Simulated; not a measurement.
## Magnetic state of TcCl3 from several starts

Aim: find out whether TcCl3 carries moments, and which collinear order costs least.

Main program and level: unnamed code; PBEsol with U = 2 eV on Tc d; plane-wave spin-polarised DFT, collinear, default PAW files, self-consistent single point.

### 1. Set-up

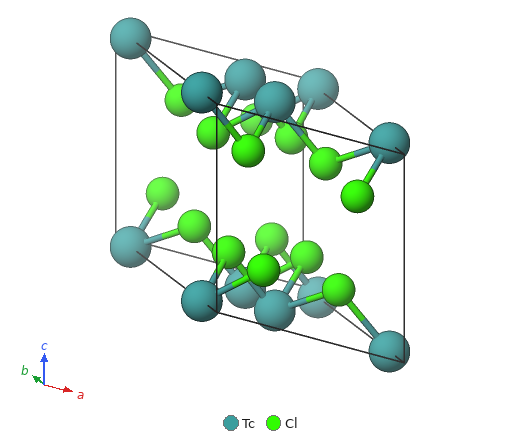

The cell as given, slightly off an axis (technetium teal, chlorine green). This picture shows the conventional cell, with its axes. Some periodic images of atoms are drawn too.

### 2. Run 1 (ferro ++)

All moments start parallel, the simplest order.

Input file input.yaml:

```yaml
crystal:
  lattice:
    - [2.993, -4.8625, 0.0]
    - [2.993, 4.8625, 0.0]
    - [-1.9845456279, 0.0, 5.8674708905]
  atoms:
    - { symbol: Tc, position: [0.85292, 0.14708, 0.0], spin: 3.0 }
    - { symbol: Tc, position: [0.14708, 0.85292, 0.0], spin: 3.0 }
    - { symbol: Cl, position: [0.2495, 0.2495, 0.2624] }
    - { symbol: Cl, position: [0.7505, 0.7505, 0.7376] }
    - { symbol: Cl, position: [0.5718, 0.91, 0.2247] }
    - { symbol: Cl, position: [0.09, 0.4282, 0.7753] }
    - { symbol: Cl, position: [0.4282, 0.09, 0.7753] }
    - { symbol: Cl, position: [0.91, 0.5718, 0.2247] }
magnetization:
  spin_polarized: true
kpoints:
  mp_grid: { grid: [6, 6, 4] }
hamiltonian:
  xc: pbesol
  hubbard:
    sites: [{ species: Tc, l: d, u_eff: 2.0 }]
    projectors: ortho-atomic
scf:
  occupations: { method: fermi_dirac, width: 0.1 }
checkpoint:
  write: ground.run
  compress: false
  write_wavefunctions: false
  write_every: 100000
```

Run with:

```sh
dft run input.yaml --threads 4 --pin off --max-ram 8192MiB --backend cpu --events-out ev --progress --plain --runs-dir out
```

Numbers of over 12 decimals in the logs are rounded to 6 here.

The log of the run:

```text
Engine: dft, aarch64-unknown-linux-gnu
Pseudopotentials: kind: paw
Pseudopotential: Tc, paw, valence charge 15, recommended cutoff 500 eV (normal), Tc.paw
Pseudopotential: Cl, paw, valence charge 7, recommended cutoff 420 eV (normal), Cl.paw
Functional definition: PBEsol
  exchange = pbesol_x
  correlation = pbesol_c
Crystal: 8 atoms, lattice volume = 170.784 Å³
Basis set: ecut = 500 eV, 4317 PW (Γ)
Bands: 47, of which v1, the nominal top of the filled ones, is band 36 counted from 1 (35 counted from 0)
Symmetry: 4 space group operations
Space group: C2/m (ITA 12), of the structure as read, at distance tolerance 5.5e-5 Å
Magnetic group: BNS 12.58 (UNI 65), of the structure as read, at distance tolerance 5.5e-5 Å
k-points: 47 of 144
Non-local potential: Tc, projectors of the file, l = 0: 3, l = 1: 3, l = 2: 2, l = 3: 2
Non-local potential: Cl, projectors of the file, l = 0: 2, l = 1: 2, l = 2: 2
PAW form: soft (Blöchl's): semilocal exchange-correlation on the pseudo side does not see the compensation charge
PAW frozen core: Tc, regenerated for the run's functional, and the local potential with it (the file was generated under x = pbe(κ = 0.804, μ = 0.219515), c = pbe(β = 0.066725))
PAW frozen core: Cl, regenerated for the run's functional, and the local potential with it (the file was generated under x = pbe(κ = 0.804, μ = 0.219515), c = pbe(β = 0.066725))
PAW one-centre angular grid: Tc, 590 points (default); XC on 64 Gauss nodes
PAW one-centre angular grid: Cl, 110 points (default); XC on 64 Gauss nodes
Initial density: superposition of atomic densities (chi_scale 0.1, normalization cell, long waves kept (reshape's long-wave potential 0.09 eV rms))
Starting moments: Σ|m| = 6 μB on 2 of 8 sites
Initial wavefunctions: pseudopotential atomic-orbital guess
Functional: x = pbesol(κ = 0.804, μ = 0.123457), c = pbesol(β = 0.046)
SCF iter   1: F=—  HF=-17046.171838 eV  |F-HF|=—  |Δ(HF+E_count)|=         —  Δρ=7.93e-2 (↑4.01e-2 ↓7.93e-2)  dr2=4.31e1  dr2_m=2.59e0  M=3.955 μB ∫|m|=4.361 μB  β_m=0.30  ethr=3.10e-3  ⟨swp⟩=7.7  Hψ=18952  notcnv=0  defer=49
preconditioner: auto → Kerker (q_TF=auto, 2.363 Å⁻¹)  [metal: Δε(μ)=0.001 eV  Ē_g=10.123 eV  σ=0.100 eV  W_gap=0.00  n_scr=38 (ndim 8)  ℏωp=21.3 eV  f_vac=0.027  D(μ)=4.26/eV (n_scr^D=20)]
spin=Collinear: Kerker preconditioning applied to the charge; magnetization (m = ρ↑ − ρ↓) channel mixes plain (no charge-response kernel on spin).
SCF iter   2: F=—  HF=-17042.237452 eV  |F-HF|=—  |Δ(HF+E_count)|=    3.93e0  Δρ=3.61e-2 (↑3.38e-2 ↓3.61e-2)  dr2=8.38e0  dr2_m=1.25e0  M=3.982 μB ∫|m|=4.422 μB  β_m=0.30  ethr=3.10e-3  ⟨swp⟩=3.3  Hψ=9634  notcnv=0  defer=147
SCF iter   3: F=—  HF=-17041.533697 eV  |F-HF|=—  |Δ(HF+E_count)|=   7.04e-1  Δρ=2.80e-2 (↑2.80e-2 ↓1.98e-2)  dr2=2.07e0  dr2_m=6.99e-1  M=3.970 μB ∫|m|=4.360 μB  β_m=0.30  ethr=3.10e-3  ⟨swp⟩=3.1  Hψ=6728  notcnv=0  defer=140
[...]
Mixer restart at iter 7: flushing history
spin-set hold released at iteration 7 (site moments contracting): the magnetisation degrees of freedom join the quasi-Newton model from the next iteration; the mixer history was flushed
SCF iter   8: F=—  HF=-17041.546706 eV  |F-HF|=—  |Δ(HF+E_count)|=   2.83e-2  Δρ=5.39e-3 (↑5.39e-3 ↓4.45e-3)  dr2=1.24e-2  dr2_m=3.63e-2  M=3.960 μB ∫|m|=4.200 μB  β_m=0.65  ethr=4.56e-5  ⟨swp⟩=1.5  Hψ=5028  notcnv=0  defer=109
SCF iter   9: F=—  HF=-17041.595625 eV  |F-HF|=—  |Δ(HF+E_count)|=   4.89e-2  Δρ=2.04e-3 (↑9.48e-4 ↓2.04e-3)  dr2=3.89e-3  dr2_m=2.38e-3  M=3.964 μB ∫|m|=4.151 μB  β_m=0.82  ethr=1.72e-5  ⟨swp⟩=2.0  Hψ=8115  notcnv=0  defer=109
[...]
SCF 1 converged in 16 iterations: F = -17041.617533 eV  dr2 = 2.89e-8
[...]
Symmetry: 2 space group operations
k-points: 47 of 144 (time reversal used)
[...]
Starting moments: Σ|m| = 6 μB on 2 of 8 sites; this step starts from the density that it was given
[...]
spin=Collinear: Kerker preconditioning applied to the charge; magnetization (m = ρ↑ − ρ↓) channel mixes plain (no charge-response kernel on spin).
[...]
SCF 2 converged in 7 iterations: F = -17041.637365 eV  dr2 = 1.90e-8
[...]
spin=Collinear: Resta preconditioning applied to the charge; magnetization (m = ρ↑ − ρ↓) channel mixes plain (no charge-response kernel on spin).
[...]
SCF 3 converged in 2 iterations: F = -17041.637365 eV  dr2 = 6.75e-9
Bands: 48, of which v1, the nominal top of the filled ones, is band 36 counted from 1 (35 counted from 0)
Symmetry: 1 space group operations
k-points: 76 of 144 (time reversal used)
Starting moments: Σ|m| = 8 μB on 2 of 8 sites
[...]
spin=Collinear: Kerker preconditioning applied to the charge; magnetization (m = ρ↑ − ρ↓) channel mixes plain (no charge-response kernel on spin).
[...]
SCF 4 converged in 18 iterations: F = -17041.617533 eV  dr2 = 5.79e-10
Following the negative reading down, search 1: the free energy F (with its fill's electron-count term) along its direction. At the converged state itself: F - F(close) = +0.000e0 eV
  point 1 (+, 4.0e-4 eV away): F - F(close) = -3.541e-5 eV
  point 2 (+, 1.6e-3 eV away): F - F(close) = -1.413e-4 eV
  point 3 (+, 6.4e-3 eV away): F - F(close) = -5.571e-4 eV
  point 4 (+, 2.6e-2 eV away): F - F(close) = -2.098e-3 eV
  point 5 (+, 1.0e-1 eV away): F - F(close) = -6.100e-3 eV
  point 6 (+, 4.1e-1 eV away): F - F(close) = +1.833e-2 eV
  point 7 (-, 6.4e-3 eV away): F - F(close) = -5.649e-4 eV
  point 8 (-, 2.6e-2 eV away): F - F(close) = -2.162e-3 eV
  point 9 (-, 1.0e-1 eV away): F - F(close) = -6.774e-3 eV
  point 10 (-, 4.1e-1 eV away): F - F(close) = +9.227e-3 eV
[...]
Starting moments: Σ|m| = 8 μB on 2 of 8 sites; this step starts from the density that it was given
[...]
spin=Collinear: Resta preconditioning applied to the charge; magnetization (m = ρ↑ − ρ↓) channel mixes plain (no charge-response kernel on spin).
[...]
spin=Collinear: Kerker preconditioning applied to the charge; magnetization (m = ρ↑ − ρ↓) channel mixes plain (no charge-response kernel on spin).
[...]
SCF 5 converged in 17 iterations: F = -17041.637365 eV  dr2 = 8.85e-9
```

Run time: 11 min. Hardware: 4 threads of Arm Neoverse V1, shared host; peak memory 2.5 GiB.

In the SCF lines HF is the Harris–Foulkes energy and dr2 the Hartree energy of the density residual, in eV; the loop may stop once dr2 is under the threshold and the program's other checks hold. Hψ counts applications of the Hamiltonian.

The run was cut off at the time limit after its SCF loop had closed; no result of it is taken.

### 3. Order 2, typed as antiferro +−

Now an order with opposed moments, at the same cutoff and smearing.

input.yaml, as its differences from that of step 2:

```diff
@@ -7,3 +7,3 @@
     - { symbol: Tc, position: [0.85292, 0.14708, 0.0], spin: 3.0 }
-    - { symbol: Tc, position: [0.14708, 0.85292, 0.0], spin: 3.0 }
+    - { symbol: Tc, position: [0.14708, 0.85292, 0.0], spin: -3.0 }
     - { symbol: Cl, position: [0.2495, 0.2495, 0.2624] }
```

The log of the run:

```text
[...]
Crystal: 8 atoms, lattice volume = 170.784 Å³
Basis set: ecut = 500 eV, 4317 PW (Γ)
Bands: 47, of which v1, the nominal top of the filled ones, is band 36 counted from 1 (35 counted from 0)
Symmetry: 2 space group operations
[...]
k-points: 47 of 144 (time reversal used)
[...]
Starting moments: Σ|m| = 6 μB on 2 of 8 sites
Starting magnetic order: antiferromagnet; an inversion exchanges its spin sublattices: spin-degenerate at every k-point
[...]
SCF iter   1: F=—  HF=-17045.964341 eV  |F-HF|=—  |Δ(HF+E_count)|=         —  Δρ=6.51e-2 (↑6.51e-2 ↓6.51e-2)  dr2=4.32e1  dr2_m=2.99e0  M=0.000 μB ∫|m|=3.752 μB  β_m=0.30  ethr=3.10e-3  ⟨swp⟩=7.7  Hψ=19266  notcnv=0  defer=46
[...]
SCF iter  17: F=-17041.877736 eV  HF=-17041.877736 eV  |F-HF|=7.64e-10  |Δ(HF+E_count)|=   3.14e-8  Δρ=7.05e-7 (↑7.05e-7 ↓6.25e-7)  dr2=2.41e-9  dr2_m=4.77e-10  M=-0.000 μB ∫|m|=3.102 μB  ethr=4.89e-11  ⟨swp⟩=1.0  Hψ=12165  notcnv=0
SCF 1 converged in 17 iterations: F = -17041.877736 eV  dr2 = 2.41e-9
[...]
Bands: 48, of which v1, the nominal top of the filled ones, is band 36 counted from 1 (35 counted from 0)
Symmetry: 1 space group operations
k-points: 76 of 144 (time reversal used)
Starting moments: Σ|m| = 8 μB on 2 of 8 sites
SCF iter   1: F=—  HF=-17044.279666 eV  |F-HF|=—  |Δ(HF+E_count)|=         —  Δρ=5.34e-2 (↑5.34e-2 ↓5.34e-2)  dr2=3.40e1  dr2_m=1.62e0  M=-0.000 μB ∫|m|=4.981 μB  β_m=0.30  ethr=3.10e-3  ⟨swp⟩=7.6  Hψ=31941  notcnv=0  defer=119
[...]
SCF iter  14: F=-17041.877736 eV  HF=-17041.877736 eV  |F-HF|=1.99e-9  |Δ(HF+E_count)|=   3.09e-8  Δρ=9.13e-7 (↑9.13e-7 ↓8.06e-7)  dr2=8.77e-9  dr2_m=2.89e-10  M=-0.000 μB ∫|m|=3.102 μB  ethr=1.01e-10  ⟨swp⟩=1.0  Hψ=18306  notcnv=0
SCF 2 converged in 14 iterations: F = -17041.877736 eV  dr2 = 8.77e-9
an SCF from antiferromagnetic starting moments (4.00, -4.00, 0.00, 0.00, 0.00, 0.00, 0.00, 0.00 Bohr magnetons, atom by atom) closed no lower than the state that the run had reached (+0.00 meV in free energy), which stands
[...]
SCF iter   4: F=—  HF=-17041.877728 eV  |F-HF|=—  |Δ(HF+E_count)|=   2.99e-3  Δρ=2.84e-5 (↑2.84e-5 ↓2.84e-5)  dr2=3.88e-6  dr2_m=3.53e-7  M=0.000 μB ∫|m|=3.102 μB  ethr=1.39e-6  ⟨swp⟩=1.0  Hψ=14898  notcnv=0
an SCF along what the orbitals of the run's state read of its open shells (or to have them read: on a GPU, or by another smearing), with 1 of the crystal's symmetry operations given up (76 k-points in place of 47), reached no lower state that the run goes on to. This is no proof of a minimum
SCF converged after 17 iterations
Magnetization: -0.0000 μB (36.0000 up, 36.0000 down)
Absolute magnetization: 3.0983 μB (∫|ρ↑−ρ↓|, with the PAW one-centre terms)
[...]
Per-site moments (μB) at R_I (Å): [(1.050232, 0.955240), (-1.050232, 0.955240), (4.560166185321065e-8, 0.955240), (4.560166183288008e-8, 0.955240), (0.00814633, 0.991005), (0.00814633, 0.991005), (-0.00814629, 0.991005), (-0.00814629, 0.991005)]
Free energy (F): -17041.877736 eV
[...]
Internal energy: -17041.871879 eV  (E = F + TS)
E sigma→0 (E₀):  -17041.874808 eV
Entropy (-TS):   -0.005857 eV (-0.732 meV/atom)
Fermi energy:    7.151244 eV
[...]
Occupation matrices written to <dir>
```

Elapsed: 4.5 min, on 4 threads; peak memory 3.4 GiB.

Site moment by atom:

```
atom  site moment (μB)
 Tc1              1.05
 Tc2             -1.05
 Cl3              0.00
 Cl4              0.00
 Cl5              0.01
 Cl6              0.01
 Cl7             -0.01
 Cl8             -0.01
```

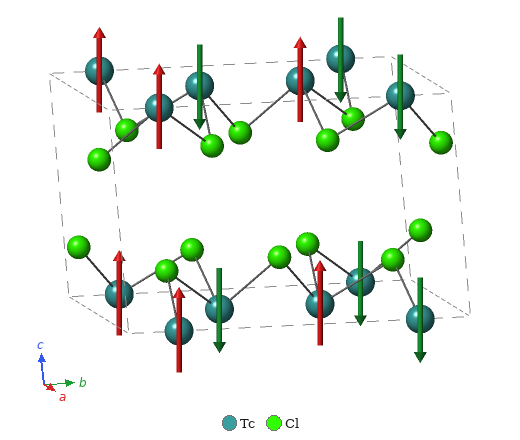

Site moment as arrows, the longest 1.05 μB. Up and down stand for the sign. Arrows give size and sign along the axis of quantisation, drawn up and down the page. The two directions have two colours. Some periodic images of atoms are drawn too.

The run ends antiferromagnetic, with moments up to 1.05 μB.

### 4. Order 3, typed as antiferro q=(1/2,1/2,0) +−+−

Wavevectors q are in fractions of the reciprocal vectors of the first cell as typed.

The shells start from the occupation matrices of the lowest run so far, in the hope that the orders share one orbital state.

This order needs a doubled cell of 16 atoms.

Input file input.yaml:

```yaml
crystal:
  lattice:
    - [5.986, -9.725, 0.0]
    - [5.986, 0.0, 0.0]
    - [-1.9845456279, 0.0, 5.8674708905]
  atoms:
    - { symbol: Tc, position: [0.35292, 0.14708, 0.0], spin: 3.0 }
    - { symbol: Tc, position: [0.85292, 0.14708, 0.0], spin: -3.0 }
    - { symbol: Tc, position: [0.64708, 0.85292, 0.0], spin: 3.0 }
    - { symbol: Tc, position: [0.14708, 0.85292, 0.0], spin: -3.0 }
    - { symbol: Cl, position: [0.0, 0.2495, 0.2624] }
    - { symbol: Cl, position: [0.5, 0.2495, 0.2624] }
    - { symbol: Cl, position: [0.0, 0.7505, 0.7376] }
    - { symbol: Cl, position: [0.5, 0.7505, 0.7376] }
    - { symbol: Cl, position: [0.8309, 0.91, 0.2247] }
    - { symbol: Cl, position: [0.3309, 0.91, 0.2247] }
    - { symbol: Cl, position: [0.8309, 0.4282, 0.7753] }
    - { symbol: Cl, position: [0.3309, 0.4282, 0.7753] }
    - { symbol: Cl, position: [0.1691, 0.09, 0.7753] }
    - { symbol: Cl, position: [0.6691, 0.09, 0.7753] }
    - { symbol: Cl, position: [0.1691, 0.5718, 0.2247] }
    - { symbol: Cl, position: [0.6691, 0.5718, 0.2247] }
magnetization:
  spin_polarized: true
kpoints:
  mp_grid: { grid: [3, 6, 4] }
hamiltonian:
  xc: pbesol
  hubbard:
    occupation_matrices:
      a0_more:
        matrix:
          - [0.9193, 0.0562, 0.0, -0.0477, 0.0]
          - [0.0562, 0.5728, 0.0, -0.2431, 0.0]
          - [0.0, 0.0, 0.5952, 0.0, 0.2635]
          - [-0.0477, -0.2431, 0.0, 0.7021, 0.0]
          - [0.0, 0.0, 0.2635, 0.0, 0.7919]
      a0_less:
        matrix:
          - [0.2405, -0.0665, 0.0, 0.0565, 0.0]
          - [-0.0665, 0.3374, 0.0, 0.0214, 0.0]
          - [0.0, 0.0, 0.5511, 0.0, 0.2788]
          - [0.0565, 0.0214, 0.0, 0.2846, 0.0]
          - [0.0, 0.0, 0.2788, 0.0, 0.7805]
      a1_more:
        matrix:
          - [0.9193, 0.0562, 0.0, -0.0477, 0.0]
          - [0.0562, 0.5728, 0.0, -0.2431, 0.0]
          - [0.0, 0.0, 0.5952, 0.0, 0.2635]
          - [-0.0477, -0.2431, 0.0, 0.7021, 0.0]
          - [0.0, 0.0, 0.2635, 0.0, 0.7919]
      a1_less:
        matrix:
          - [0.2405, -0.0665, 0.0, 0.0565, 0.0]
          - [-0.0665, 0.3374, 0.0, 0.0214, 0.0]
          - [0.0, 0.0, 0.5511, 0.0, 0.2788]
          - [0.0565, 0.0214, 0.0, 0.2846, 0.0]
          - [0.0, 0.0, 0.2788, 0.0, 0.7805]
    sites:
      - { site: 0, l: d, u_eff: 2.0, starting_ns: [{ spin: up, occupation_matrix: a0_more }, { spin: down, occupation_matrix: a0_less }] }
      - { site: 1, l: d, u_eff: 2.0, starting_ns: [{ spin: up, occupation_matrix: a0_less }, { spin: down, occupation_matrix: a0_more }] }
      - { site: 2, l: d, u_eff: 2.0, starting_ns: [{ spin: up, occupation_matrix: a1_more }, { spin: down, occupation_matrix: a1_less }] }
      - { site: 3, l: d, u_eff: 2.0, starting_ns: [{ spin: up, occupation_matrix: a1_less }, { spin: down, occupation_matrix: a1_more }] }
    projectors: ortho-atomic
scf:
  occupations: { method: fermi_dirac, width: 0.1 }
  lower_state_search: "off"
checkpoint:
  write: ground.run
  compress: false
  write_wavefunctions: false
  write_every: 100000
```

The log of the run:

```text
[...]
Crystal: 16 atoms, lattice volume = 341.568 Å³
Basis set: ecut = 500 eV, 8631 PW (Γ)
Bands: 94, of which v1, the nominal top of the filled ones, is band 72 counted from 1 (71 counted from 0)
Symmetry: 4 space group operations
[...]
k-points: 28 of 72
[...]
Starting moments: Σ|m| = 12 μB on 4 of 16 sites
[...]
--- Specified on-site occupations, and those of the state reported ---
  electrons in the specified blocks: 23.1016 specified, 23.1617 found
  site 0 (l=d) ↓: largest change of an orbital's occupation 0.2481; electrons 2.1941 specified, 2.4384 found; spectral distance 0.2286
  site 1 (l=d) ↑: largest change of an orbital's occupation 0.2481; electrons 2.1941 specified, 2.4384 found; spectral distance 0.2286
[...]
Occupation matrices written to <dir>
[key lines of the parts left out:]
SCF converged after 17 iterations
Magnetization: 0.0000 μB (72.0000 up, 72.0000 down)
Free energy (F): -34083.346476 eV
Fermi energy:    6.969527 eV
```

The job ended after 51 s (4 threads; peak memory 2.4 GiB).

Site moment by atom:

| atom | site moment (μB) |
| --- | --- |
| Tc1 | 0.691 |
| Tc2 | -0.691 |
| Tc3 | 0.691 |
| Tc4 | -0.691 |
| Cl5 | -0.025 |
| Cl6 | 0.025 |
| Cl7 | -0.025 |
| Cl8 | 0.025 |
| Cl9 | -0.024 |
| Cl10 | 0.024 |
| Cl11 | -0.024 |
| Cl12 | 0.024 |
| Cl13 | -0.024 |
| Cl14 | 0.024 |
| Cl15 | -0.024 |
| Cl16 | 0.024 |

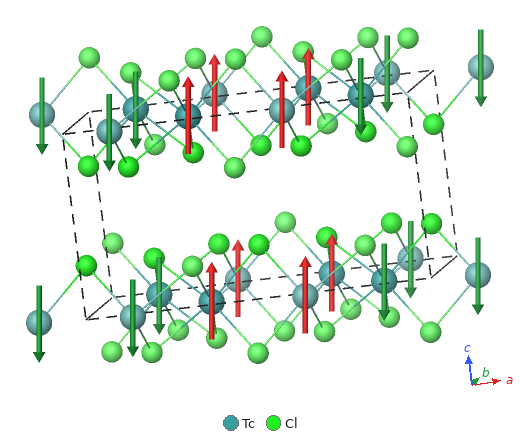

Site moment as arrows, the longest 0.691 μB. Up and down stand for the sign. Arrows give size and sign along the axis of quantisation, drawn up and down the page. The two directions have two colours. Some periodic images of atoms are drawn too.

The program warns that the typed orbital occupations were not kept in this run.

The run ends antiferromagnetic, with moments up to 0.691 μB.

(Continued in part 2 of 2.)

[Logs and program files are shortened in this print: banners, set-up blocks, solver, clock and traceback lines can be left out without a mark of their own.]

[Logs are printed without paths, hosts, clocks, repeated set-up lines and the standing remarks that a program may print on its own settings, such as how far it seeks lower states.]

[Hosts, paths, dates, database ids (printed as entryN), source tags and the programs' standing remarks are cut or masked in the printed files.]

[Where a cell is said to come from a database of computed structures, the database is the Materials Project.]
